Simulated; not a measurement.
# Relaxation around Sn on the P site in SnP₂O₇

Sn on the P site in SnP₂O₇, a crystal with space group P1̄: neutral, in a supercell of 80 atoms whose total spin moment was set to 1 μB. The atoms were relaxed with PBEsol.

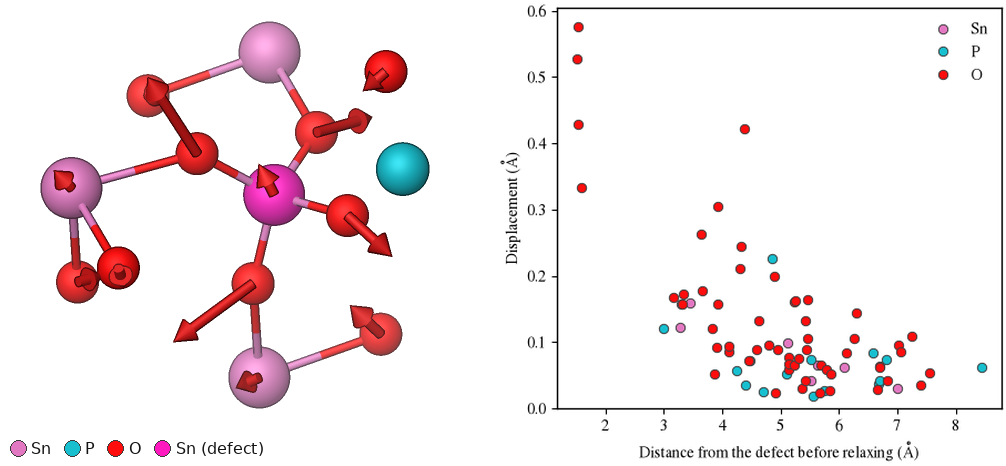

Left: the surroundings of the defect before relaxing, with arrows 3 times as long as the displacements. Right: how far each other atom moves.

The nearest neighbours of the Sn atom are four O. Their distance from it grows from 1.54 to 1.95 Å on average. Sn itself leaves the site's centre by 0.19 Å. The largest displacement of another atom is 0.58 Å; beyond 5.0 Å, half the shortest distance between a defect and its periodic image, no atom moves by more than 0.17 Å.

Run time: 15 min on 4 threads of Arm Neoverse V1, shared host (relaxation of atoms, PBEsol, spin-polarised, Sn9P15O56, 80 atoms, k-mesh 1×1×1, cutoff 420 eV).
